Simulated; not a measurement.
# Phonon branches of CaPb₃

CaPb₃ in the cubic space group Pm3̄m, a = 4.865 Å. The phonons were computed with PBEsol by density-functional perturbation theory on 2 × 2 × 2 wavevectors (a plane-wave cutoff of 420 eV and 8 × 8 × 8 k-points), at the computed lattice constants. The density of states beside it is slightly smoothed.

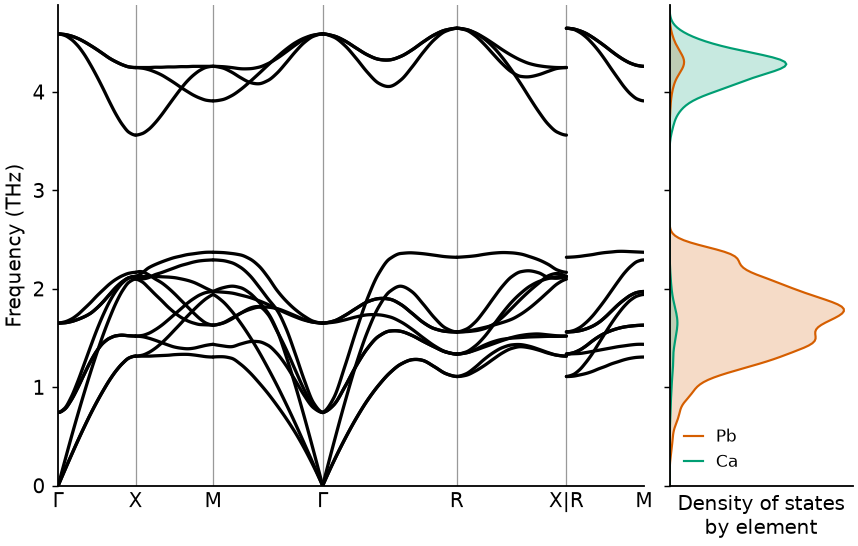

On the lines shown the spectrum ends at 4.65 THz, at R. A gap from 2.38 to 3.56 THz parts the lower 9 branches from the upper 3. Pb has most of the kinetic energy under the gap (about 95 %), Ca over it (about 90 %). Half of the modes lie below 1.86 THz, and the density of states is highest near 1.77 THz. Along Γ–X, for example, the two lowest branches coincide: they are the transverse acoustic pair, which reaches 1.32 THz at X. At 300 K the thermal energy kT corresponds to 6.25 THz; the harmonic heat capacity then reaches 99 % of the classical 3R per mole of atoms. The zero-point energy comes to 14.4 meV per atom.

Measured cost: 6.7 min on 2 threads of AMD EPYC 7R43 (Zen 3), shared host (DFPT phonons, PBEsol, CaPb3, 4 atoms, k-mesh 8×8×8, cutoff 420 eV, q-mesh 2×2×2).
